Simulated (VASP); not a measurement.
# The band structure of Al

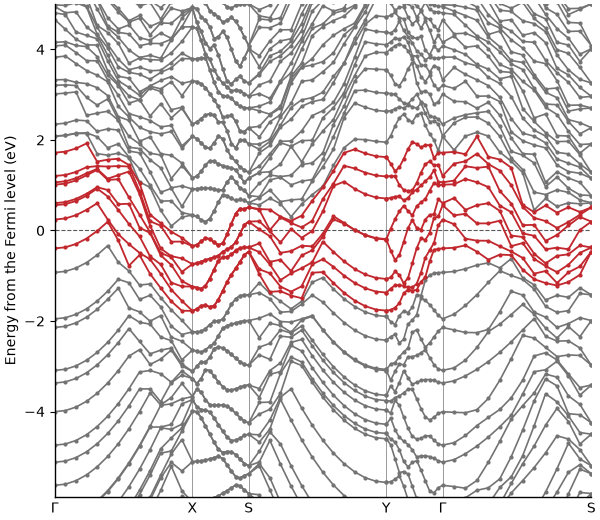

A slab with the composition Al, 12.1 Å thick; a = 2.864 Å and b = 9.055 Å in the plane at 129.2°. These bands were calculated in VASP with the PBEsol functional (a plane-wave cutoff of 300 eV and 11 × 11 × 1 k-points). Dots are the computed points. Zero is the Fermi level.

There is no gap: eight bands pass through the Fermi level on the path. The lowest of them runs from −1.78 eV at X to 0.19 eV between Γ and X (about 38 % of the way from Γ). Another, higher up, runs from −1.78 eV at X to 0.60 eV between Γ and X (about 31 % of the way from Γ).

Measured cost: 13 min on 4 MPI ranks of AMD EPYC 7R43 (Zen 3), shared host (VASP, SCF, bands and DOS, PBEsol, Al, 16 atoms, k-mesh 11×11×1, cutoff 300 eV).
